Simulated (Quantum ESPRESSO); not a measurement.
# Bands of ZnO along high-symmetry lines

A slab with the composition ZnO, 9.6 Å thick; a = 3.249 Å and b = 5.206 Å in the plane. These bands were computed with PBE in Quantum ESPRESSO (a plane-wave cutoff of 544 eV and 10 × 6 × 1 k-points). Dots are the computed points. Zero is the top of the valence band.

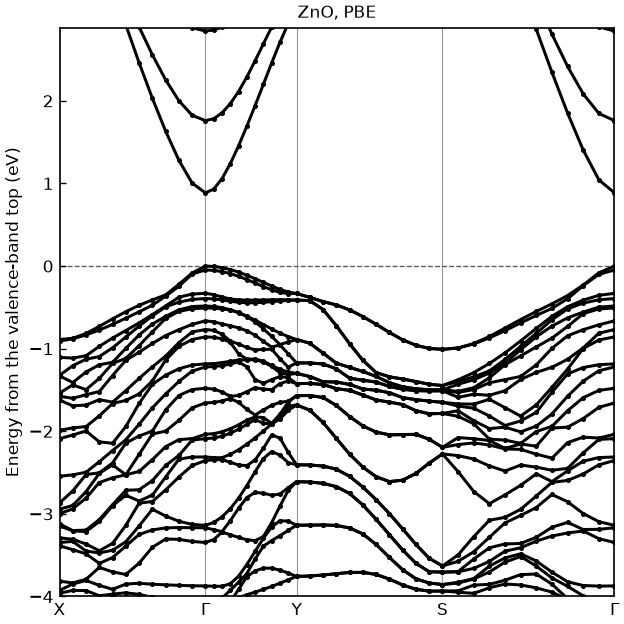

Both band edges lie at Γ on this path. The gap is 0.89 eV and direct on this path, to within 0.01 eV. Gaps from PBE tend to fall short of measured ones, often by a third or more.

Wall times in the study that this comes from, which may hold more runs than are used here (Quantum ESPRESSO's pw.x, PBE, ZnO, 16 atoms, cutoff 544.2 eV), all on 4 MPI ranks of Arm Neoverse V1, shared host:

| run | k-mesh | wall time |
| --- | --- | --- |
| SCF | 10×6×1 | 5.4 min |
| bands at fixed density | – | 4.5 min |

Each time is that of one step. Some steps read the files of earlier runs, which need not all be listed here.

[This study's Quantum ESPRESSO runs used version 7.5.]
